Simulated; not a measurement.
# MgS (Niningerite, Fm-3m): thermal expansion from first principles

Wanted: α(T), C_P(T) and B(T) of MgS (Niningerite) in the quasi-harmonic approximation.

Experimental results on record:
- heat capacity C_P per formula unit 45.6 J/mol/K near room temperature (given in “High-Throughput Prediction of Finite-Temperature Properties using the Quasi-Harmonic Approximation”, 2016, arXiv:1603.06924)

Method: DFT PBEsol, scalar-relativistic, plane waves, PAW.

## (1) Set-up

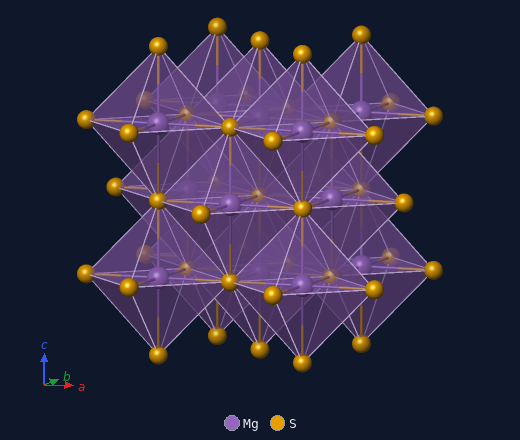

Start, viewed slightly off an axis; magnesium purple, sulfur orange. This picture shows the conventional cell, with its axes. Some periodic images of atoms are drawn too.

## (2) A first coarse run

Before spending time, one coarse run tells the gap and the pressure of the starting cell.

Input file input.yaml:

```yaml
crystal:
  lattice:
    - [0.0, 2.60165, 2.60165]
    - [2.60165, 0.0, 2.60165]
    - [2.60165, 2.60165, 0.0]
  atoms:
    - { symbol: Mg, position: [0.0, 0.0, 0.0] }
    - { symbol: S, position: [0.5, 0.5, 0.5] }
kpoints:
  mp_grid: { grid: [6, 6, 6] }
hamiltonian:
  xc: pbesol
scf:
  occupations: { method: gaussian, width: 0.1 }
output:
  forces: true
  stress: true
  eigenvalues: true
```

Launch:

```sh
> dft run input.yaml --threads 4 --pin off --max-ram 16384MiB --backend cpu --events-out ev --progress --plain --runs-dir out
```

Numbers of over 12 decimals in the logs are rounded to 6 here.

What it wrote:

```text
Engine: dft, x86_64-unknown-linux-gnu
Pseudopotentials: kind: paw
Pseudopotential: Mg, paw, valence charge 10, recommended cutoff 420 eV (normal), Mg.paw
Pseudopotential: S, paw, valence charge 6, recommended cutoff 420 eV (normal), S.paw
Functional definition: PBEsol
  exchange = pbesol_x
  correlation = pbesol_c
Crystal: 2 atoms, lattice volume = 35.219 Å³
Basis set: ecut = 420 eV, 701 PW (Γ), exchange–correlation on 50×50×50 points (8 copies of the dense FFT grid, shifted against one another)
Bands: 12, of which v1, the nominal top of the filled ones, is band 8 counted from 1 (7 counted from 0)
Symmetry: 48 space group operations
Space group: Fm-3m (ITA 225), of the structure as read, at distance tolerance 3.3e-5 Å
k-points: 16 of 216
Non-local potential: Mg, projectors of the file, l = 0: 3, l = 1: 2, l = 2: 1
Non-local potential: S, projectors of the file, l = 0: 2, l = 1: 2, l = 2: 2
PAW form: soft (Blöchl's): semilocal exchange-correlation on the pseudo side does not see the compensation charge
PAW frozen core: Mg, regenerated for the run's functional, and the local potential with it (the file was generated under x = pbe(κ = 0.804, μ = 0.219515), c = pbe(β = 0.066725))
PAW frozen core: S, regenerated for the run's functional, and the local potential with it (the file was generated under x = pbe(κ = 0.804, μ = 0.219515), c = pbe(β = 0.066725))
PAW one-centre angular grid: Mg, 110 points (default); XC on 64 Gauss nodes
PAW one-centre angular grid: S, 110 points (default); XC on 64 Gauss nodes
Initial density: superposition of atomic densities (neutral atoms: chi_scale 0, normalization atom), corrected by the library's trained network
Initial wavefunctions: pseudopotential atomic-orbital guess
Functional: x = pbesol(κ = 0.804, μ = 0.123457), c = pbesol(β = 0.046)
SCF iter   1: F=—  HF=-2799.916213 eV  |F-HF|=—  |Δ(HF+E_count)|=         —  Δρ=3.74e-3  dr2=6.87e-3  ethr=1.77e-3  ⟨swp⟩=6.1  Hψ=1148  notcnv=0
preconditioner: auto → none  [insulator: Δε(μ)=2.637 eV  Ē_g=11.642 eV  σ=0.100 eV  W_gap=1.00  n_scr=8 (ndim 8)  ℏωp=17.7 eV  f_vac=0.000  D(μ)=0.00/eV (n_scr^D=0)  ε∞_Penn≈3.3]
SCF iter   2: F=—  HF=-2799.913425 eV  |F-HF|=—  |Δ(HF+E_count)|=   2.79e-3  Δρ=1.11e-3  dr2=2.88e-4  ethr=4.29e-5  ⟨swp⟩=2.1  Hψ=372  notcnv=0
SCF iter   3: F=—  HF=-2799.913425 eV  |F-HF|=—  |Δ(HF+E_count)|=   2.01e-7  Δρ=3.67e-4  dr2=2.66e-5  ethr=1.80e-6  ⟨swp⟩=2.4  Hψ=296  notcnv=0
SCF iter   4: F=—  HF=-2799.913447 eV  |F-HF|=—  |Δ(HF+E_count)|=   2.14e-5  Δρ=4.74e-5  dr2=4.81e-7  ethr=1.66e-7  ⟨swp⟩=1.0  Hψ=192  notcnv=0
iter 5 did not close the SCF: its close was put off for the readings that it lacked (scf_convergence_deferred on its scf_iter line)
SCF iter   5: F=-2799.913447 eV  HF=-2799.913447 eV  |F-HF|=1.43e-9  |Δ(HF+E_count)|=   2.93e-7  Δρ=3.95e-6  dr2=1.57e-9  ethr=3.01e-9  ⟨swp⟩=2.1  Hψ=244  notcnv=0
SCF iter   6: F=-2799.913447 eV  HF=-2799.913447 eV  |F-HF|=5.00e-12  |Δ(HF+E_count)|=   1.71e-9  Δρ=2.03e-7  dr2=5.62e-12  ethr=9.84e-12  ⟨swp⟩=1.8  Hψ=552  notcnv=0
SCF 1 converged in 6 iterations: F = -2799.913447 eV  dr2 = 5.62e-12
  greatest PAW one-centre occupation: 1.000 electrons in one spin orbital (limit 2), on the Mg atom at site 0 (counted from 0), in its partial waves of l = 0
SCF converged after 6 iterations
Free energy (F): -2799.913447 eV
Harris-Foulkes:  -2799.913447 eV  (|F-HF|=5.00e-12)
Internal energy: -2799.913447 eV  (E = F + TS)
E sigma→0 (E₀):  -2799.913447 eV
Fermi energy:    7.686714 eV
--- Per-component energies (eV) ---
  E_band       = -330.838535
  E_kinetic    = 184.860785
  E_local      = -1665.707848  (includes V_loc(G=0)·N_el)
  E_nonlocal   = 124.244471
  E_hartree    = 592.317175
  E_xc         = -126.297641
  E_vxc        = -126.557549  (∫ρ·V_xc dr)
  E_paw        = -865.711179  (= ΣΔE_a)
  E_vpaw       = -32.312782  (= ΣTr[D̂ρ^β])
  E_aug_tail   = -0.000001  (compensation charges beyond the density's cutoff)
  E_ewald      = -1043.740020
  E_core_change = 0.120812  (= ΣΔE_core)
  E_smearing   = -0.000000  (= −TS)
  E_closure    = -0.000000  (closes the sum)
  Σ components = -2799.913447   (vs F -2799.913447, Δ=0.00e0)
--- Forces (eV/Å), atoms counted from 1 ---
  atom   1  Mg    -0.00000000     0.00000000    -0.00000000
  atom   2  S      0.00000000    -0.00000000     0.00000000
  max |Σ_I F_I| component: 4.03e-30 eV/Å
--- Stress (GPa, compression-positive) ---
       -0.908302      -0.000000       0.000000
       -0.000000      -0.908302      -0.000000
        0.000000       0.000000      -0.908302
  P = ⅓ Tr σ = -0.9083 GPa (-9.083 kbar)
--- Band table (eV; the first three rows and the last of 16) ---
  k-point 0: bands = [... 4 lower, -6.3439, 6.3368, 6.3368, 6.3368, 9.9294, 14.1482, 14.1482, 14.1482]
  k-point 1: bands = [... 4 lower, -6.0757, 4.6803, 6.1654, 6.1654, 11.0306, 13.8556, 14.4179, 14.4179]
  k-point 2: bands = [... 4 lower, -5.4272, 2.4474, 5.8695, 5.8695, 10.9703, 13.5614, 13.5614, 15.5983]
  k-point 15: bands = [... 4 lower, -4.6059, 2.5329, 3.7173, 4.0929, 10.6825, 12.4116, 15.3889, 15.9904]
```

Wall time 1.4 s (4 threads of Intel Xeon Platinum 8488C (Sapphire Rapids), shared host); peak memory 0.32 GiB; 1.7 s of CPU time.

The column dr2 measures how far the density is from self-consistency, as an energy; F and HF (Harris–Foulkes) agree once it is small.

Numbers from this step:

| Item | Value |
| --- | --- |
| pressure | -0.9083 GPa |
| gap on the k-mesh | 2.700 eV |
| volume per atom | 17.61 Å³ |

The start is under -0.91 GPa at this level and looks like an insulator or semiconductor on this mesh.

## (3) Relaxation

Phonons are second derivatives about a minimum, so cell and atoms are relaxed first, inside the symmetry of the start.

input.yaml, the sections that differ from step 2:

```yaml
kpoints:
  mp_grid: { grid: [8, 8, 8] }
scf:
  occupations: { method: gaussian, width: 0.02 }
output:
  forces: true
  stress: true
  eigenvalues: true
  write_density: true
  write_potential: true
  elf: true
  volumetric_format: npy
relax:
  adjacent_minimum: "off"
  f_tol: 0.005
  max_steps: 80
  cell: { stress_tol: 0.05 }
# crystal, hamiltonian: as in step 2
```

What it wrote:

```text
[...]
Crystal: 2 atoms, lattice volume = 35.219 Å³
Basis set: ecut = 420 eV, 701 PW (Γ), exchange–correlation on 50×50×50 points (8 copies of the dense FFT grid, shifted against one another)
Bands: 12, of which v1, the nominal top of the filled ones, is band 8 counted from 1 (7 counted from 0)
Symmetry: 48 space group operations
[...]
k-points: 29 of 512
[...]
SCF iter   1: F=—  HF=-2799.919192 eV  |F-HF|=—  |Δ(HF+E_count)|=         —  Δρ=3.81e-3  dr2=7.16e-3  ethr=1.77e-3  ⟨swp⟩=7.0  Hψ=2150  notcnv=0
[...]
SCF iter   6: F=-2799.916384 eV  HF=-2799.916384 eV  |F-HF|=9.09e-13  |Δ(HF+E_count)|=   1.46e-9  Δρ=2.08e-7  dr2=4.69e-12  ethr=1.06e-11  ⟨swp⟩=4.1  Hψ=1629  notcnv=0
SCF 1 converged in 6 iterations: F = -2799.916384 eV  dr2 = 4.69e-12
[...]
relax step   1: F+E_penalty+E_count = -2799.91638398 eV  Δ(F+E_penalty+E_count) = +0.000e0 eV  max|allowed force component| = 2.268e-30 eV/Å  Δτ_max = 0.0000 Å  P = -0.935 GPa  Ω = 35.219 Å³  (6 SCF iters, accepted)
Crystal: 2 atoms, lattice volume = 34.857 Å³
[...]
iter 1 solved again at ethr=2.37e-7 eV; its pass at ethr=3.10e-3 eV (dr2=3.79e-5 eV) is discarded
[...]
SCF iter   4: F=-2799.917631 eV  HF=-2799.917631 eV  |F-HF|=7.62e-9  |Δ(HF+E_count)|=   1.61e-8  Δρ=6.22e-6  dr2=1.27e-8  ethr=1.25e-9  ⟨swp⟩=9.2  Hψ=2267  notcnv=0
SCF 2 converged in 4 iterations: F = -2799.917631 eV  dr2 = 1.27e-8
relax step   2: F+E_penalty+E_count = -2799.91763092 eV  Δ(F+E_penalty+E_count) = -1.247e-3 eV  max|allowed force component| = 8.743e-30 eV/Å  Δτ_max = 0.0000 Å  P = -0.152 GPa  Ω = 34.857 Å³  energy of the carried Pulay correction = +1.182e-5 eV  (4 SCF iters, dr2 threshold 2.00e-7 eV, accepted)
Crystal: 2 atoms, lattice volume = 34.788 Å³
Basis set: ecut = 420 eV, 645 PW (Γ), exchange–correlation on 50×50×50 points (8 copies of the dense FFT grid, shifted against one another)
[...]
SCF iter   3: F=-2799.917666 eV  HF=-2799.917666 eV  |F-HF|=2.23e-9  |Δ(HF+E_count)|=   2.99e-8  Δρ=5.43e-6  dr2=9.69e-9  ethr=3.63e-10  ⟨swp⟩=8.7  Hψ=2247  notcnv=0
SCF 3 converged in 3 iterations: F = -2799.917666 eV  dr2 = 9.69e-9
relax step   3: F+E_penalty+E_count = -2799.91766574 eV  Δ(F+E_penalty+E_count) = -3.482e-5 eV  max|allowed force component| = 2.498e-30 eV/Å  Δτ_max = 0.0000 Å  P = +0.003 GPa  Ω = 34.788 Å³  energy of the carried Pulay correction = +1.410e-5 eV  (3 SCF iters, dr2 threshold 5.81e-8 eV, accepted)
[...]
SCF iter   1: F=—  HF=-2799.917640 eV  |F-HF|=—  |Δ(HF+E_count)|=         —  Δρ=6.25e-6  dr2=7.22e-9  ethr=4.39e-6  ⟨swp⟩=2.2  Hψ=2779  notcnv=0
eigensolver tolerance schedule: the retry pair's looser diagonalisation over-reported the residual by 97183.16 of it (diagonalisation noise at an unbounded share of the residual, at the tolerance the schedule requests for it); recorded, not acted on — ethr = c·dr2/N_el stays at c = 1.0e-1
[...]
SCF iter   2: F=—  HF=-2799.917650 eV  |F-HF|=—  |Δ(HF+E_count)|=   9.70e-6  Δρ=3.06e-6  dr2=1.94e-9  ethr=4.52e-11  ⟨swp⟩=4.0  Hψ=838  notcnv=0
[...]
SCF iter   4: F=-2799.917650 eV  HF=-2799.917650 eV  |F-HF|=7.28e-12  |Δ(HF+E_count)|=  2.59e-10  Δρ=2.34e-7  dr2=1.75e-11  ethr=1.00e-12  ⟨swp⟩=4.1  Hψ=1501  notcnv=0
SCF 4 converged in 4 iterations: F = -2799.917650 eV  dr2 = 1.75e-11
relax step   4: F+E_penalty+E_count = -2799.91765007 eV  Δ(F+E_penalty+E_count) = +1.567e-5 eV  max|allowed force component| = 6.985e-31 eV/Å  Δτ_max = 0.0000 Å  P = +0.003 GPa  Ω = 34.788 Å³  stress off target by 3.16e-3 GPa  SCF on the basis re-selected at this cell (its energy is not comparable with the rows above)  (4 SCF iters)
basis re-selected at this cell: Δ(F+E_penalty+E_count) = +1.567e-5 eV, ΔP = +0.000 GPa vs the last step (what re-selecting the basis moved, of the pressure what is left beyond the Pulay correction that the steps carried, after the strain that the cell walked since its last selection, with what the two solves' SCF thresholds leave and, on support functions, any second-order correction that the steps lacked; it is no m [...]
SCF converged after 4 iterations
Free energy (F): -2799.917650 eV
[...]
Internal energy: -2799.917650 eV  (E = F + TS)
E sigma→0 (E₀):  -2799.917650 eV
Fermi energy:    7.841034 eV
[...]
--- Stress (GPa, compression-positive) ---
        0.003158      -0.000000      -0.000000
       -0.000000       0.003158      -0.000000
       -0.000000      -0.000000       0.003158
  P = ⅓ Tr σ = 0.0032 GPa (0.032 kbar)
--- Band table (eV; the first three rows and the last of 29) ---
  k-point 0: bands = [... 4 lower, -6.2739, 6.4777, 6.4777, 6.4777, 10.1678, 14.2831, 14.2831, 14.2831]
  k-point 1: bands = [... 4 lower, -6.1173, 5.4014, 6.3724, 6.3724, 10.9721, 13.9733, 14.5382, 14.5382]
  k-point 2: bands = [... 4 lower, -5.6925, 3.6012, 6.1436, 6.1436, 11.3466, 14.1918, 14.1918, 14.7379]
  k-point 28: bands = [... 4 lower, -4.4807, 3.1486, 3.1486, 4.0526, 11.7237, 14.3091, 14.3091, 14.4836]
--- Relaxed structure (3 steps of the walk, 3 accepted, 1 SCFs on fresh bases) ---
  F+E_penalty+E_count = -2799.91765007 eV   max|allowed force component| = 6.985e-31 eV/Å   (the final SCF, on the basis selected at the relaxed cell)
  cell:  # Å, volume = 34.7878 Å³
    - [0, 2.590991, 2.590991]
    - [2.590991, 0, 2.590991]
    - [2.590991, 2.590991, 0]
  atoms:
    - { symbol: Mg, position: [0, 0, 0] }
    - { symbol: S, position: [0.5, 0.5, 0.5] }
```

Wall time 2.1 s (4 threads); peak memory 0.36 GiB; 3.9 s of CPU time.

The steps of the relaxation:

```
step  energy less that of the first step (eV)  largest force component (eV/Å)  pressure (GPa)  volume (Å³)
   1                                   0.0000                          0.0000           -0.94        35.22
   2                                  -0.0012                          0.0000           -0.15        34.86
   3                                  -0.0013                          0.0000            0.00        34.79
  4*                                  -0.0013                          0.0000            0.00        34.79
```

Relaxation steps marked * repeat the geometry before them on a plane-wave basis chosen anew for their cell, so energy and pressure can jump there.

Forces are held to the 48 operations that the run works with; a distortion that breaks them can't arise in this run.

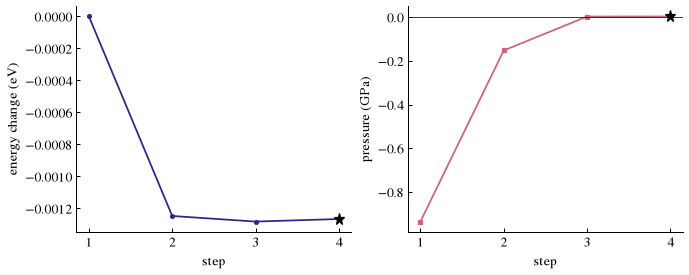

Energy and pressure along the relaxation. Stars mark steps on a basis chosen anew.

```
conventional cell, symmetrised  before  after  change
                         a (Å)   5.203  5.182  -0.4 %
                         b (Å)   5.203  5.182  -0.4 %
                         c (Å)   5.203  5.182  -0.4 %
              volume (Å³/atom)   17.61  17.39  -1.2 %
```

The relaxed structure:

```xyz
2
Lattice="0.0000 2.5910 2.5910 2.5910 0.0000 2.5910 2.5910 2.5910 0.0000" Properties=species:S:1:pos:R:3 pbc="T T T"
Mg    0.0000    0.0000    0.0000
S     2.5910    2.5910    2.5910
```

This step gave:

```
pressure          : 0.003158 GPa
gap on the k-mesh : 2.727 eV
volume per atom   : 17.39 Å³
```

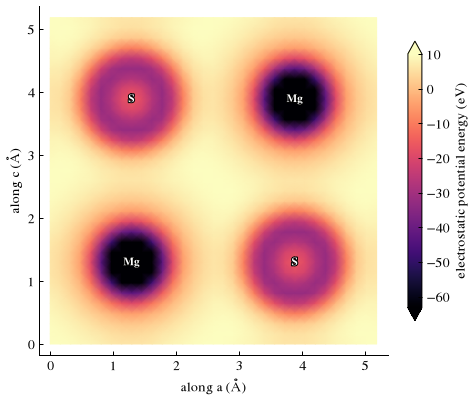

Electrostatic potential energy in the ac plane of the conventional cell at fractional y = 0.000, with atoms of Mg and S within 0.2 Å of it. With pseudopotentials it is smooth inside the atoms' cores, unlike the true potential. The map starts off the cell's origin, so that atoms lie inside it.

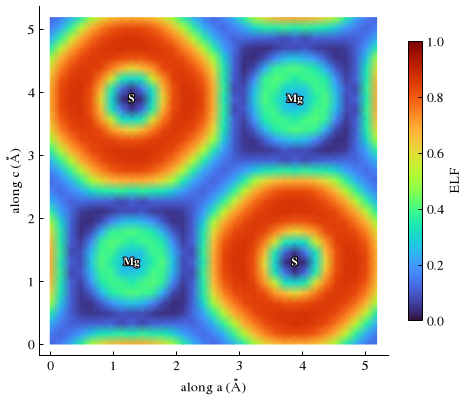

ELF in the ac plane of the conventional cell at fractional y = 0.000, with atoms of Mg and S within 0.2 Å of it. It is the smooth field of the valence electrons, not physical close to the nuclei. The map starts off the cell's origin, so that atoms lie inside it.

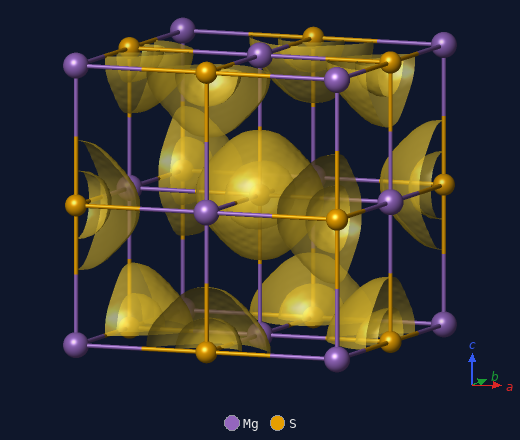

Surface of ELF = 0.79.

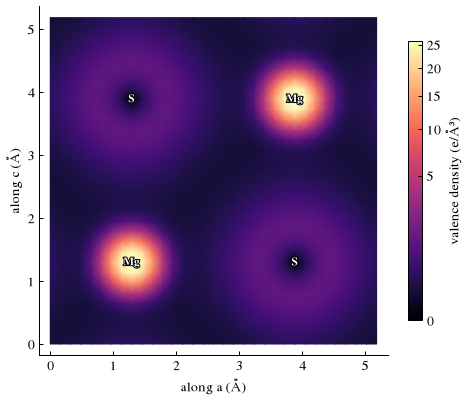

Valence density in the ac plane of the conventional cell at fractional y = 0.000, with atoms of Mg and S within 0.2 Å of it. It is the smooth field of the valence electrons, not physical close to the nuclei. The map starts off the cell's origin, so that atoms lie inside it. The colour scale is stretched toward low values.

The relaxation ends with a pressure of 0.00 GPa.

## (4) Relaxing to small residual forces and stress

The thresholds are tightened for a last relaxation ahead of the phonons, and where mesh or smearing change with them the cell follows.

Input file input.yaml:

```yaml
crystal:
  lattice:
    - [0.0, 2.5909905692, 2.5909905692]
    - [2.5909905692, 0.0, 2.5909905692]
    - [2.5909905692, 2.5909905692, 0.0]
  atoms:
    - { symbol: Mg, position: [0.0, 0.0, 0.0] }
    - { symbol: S, position: [0.5, 0.5, 0.5] }
kpoints:
  mp_grid: { grid: [8, 8, 8] }
hamiltonian:
  xc: pbesol
scf:
  occupations: { method: fixed }
output:
  forces: true
  stress: true
  eigenvalues: true
relax:
  adjacent_minimum: "off"
  f_tol: 0.001
  max_steps: 60
  cell: { stress_tol: 0.01 }
```

What it wrote:

```text
[...]
Crystal: 2 atoms, lattice volume = 34.788 Å³
Basis set: ecut = 420 eV, 645 PW (Γ), exchange–correlation on 50×50×50 points (8 copies of the dense FFT grid, shifted against one another)
Bands: 12, of which v1, the nominal top of the filled ones, is band 8 counted from 1 (7 counted from 0)
Symmetry: 48 space group operations
[...]
k-points: 29 of 512
[...]
k-point 28: bands = [... 4 lower, -4.4807, 3.1486, 3.1486, 4.0526, 11.7237, 14.3091, 14.3091, 14.4836]
--- Relaxed structure (1 steps of the walk, 1 accepted, 1 SCFs on fresh bases) ---
[...]
cell:  # Å, volume = 34.7878 Å³
    - [0.0, 2.5909905692, 2.5909905692]
    - [2.5909905692, 0.0, 2.5909905692]
    - [2.5909905692, 2.5909905692, 0.0]
  atoms:
    - { symbol: Mg, position: [0.0, 0.0, 0.0] }
    - { symbol: S, position: [0.5, 0.5, 0.5] }
[key lines of the parts left out:]
SCF converged after 7 iterations
Free energy (F): -2799.917650 eV
Fermi energy:    6.477742 eV
P = ⅓ Tr σ = 0.0032 GPa (0.032 kbar)
```

It took 0.6 s on 4 threads; peak memory 0.35 GiB; 1.6 s of CPU time.

Little changed from the start: no atom moved by 0.005 Å and no cell edge by 0.1 %.

The residual pressure is 0.0032 GPa, small enough for phonons.

## (5) A new level, relaxed again

The functional, the potentials or the cutoff change, so the crystal is relaxed again at the new setting.

Edit input.yaml of step 4 so:

```diff
@@ -18,2 +18,4 @@
   eigenvalues: true
+basis:
+  ecutwfc: 550.0
 relax:
```

A higher cutoff as a rule lowers the total energy; the question is whether the property still moves.

What it wrote:

```text
[...]
Crystal: 2 atoms, lattice volume = 34.788 Å³
Basis set: ecut = 550 eV, 965 PW (Γ), exchange–correlation on 60×60×60 points (8 copies of the dense FFT grid, shifted against one another)
Bands: 12, of which v1, the nominal top of the filled ones, is band 8 counted from 1 (7 counted from 0)
Symmetry: 48 space group operations
[...]
k-points: 29 of 512
[...]
k-point 28: bands = [... 4 lower, -4.4808, 3.1486, 3.1486, 4.0525, 11.7235, 14.3089, 14.3089, 14.4830]
--- Relaxed structure (1 steps of the walk, 1 accepted, 1 SCFs on fresh bases) ---
[...]
cell:  # Å, volume = 34.7878 Å³
    - [0.0, 2.5909905692, 2.5909905692]
    - [2.5909905692, 0.0, 2.5909905692]
    - [2.5909905692, 2.5909905692, 0.0]
  atoms:
    - { symbol: Mg, position: [0.0, 0.0, 0.0] }
    - { symbol: S, position: [0.5, 0.5, 0.5] }
[key lines of the parts left out:]
SCF converged after 5 iterations
Free energy (F): -2799.918140 eV
Fermi energy:    6.477686 eV
P = ⅓ Tr σ = -0.0005 GPa (-0.005 kbar)
```

It took 0.64 s on 4 threads; peak memory 0.38 GiB; 1.8 s of CPU time.

Little changed from the start: no atom moved by 0.005 Å and no cell edge by 0.1 %.

This step gave:

| Property | Result |
| --- | --- |
| pressure | -5.39e-4 GPa |

The residual pressure is -5.4e-4 GPa, small enough for phonons.

(Part 1 of 4 ends here.)

[Logs are printed without paths, hosts, clocks, repeated set-up lines and the standing remarks that a program may print on its own settings, such as how far it seeks lower states.]

[Hosts, paths, dates, database ids (printed as entryN), source tags and the programs' standing remarks are cut or masked in the printed files.]

[A step with changed settings may run another functional than the one named; its input shows which.]
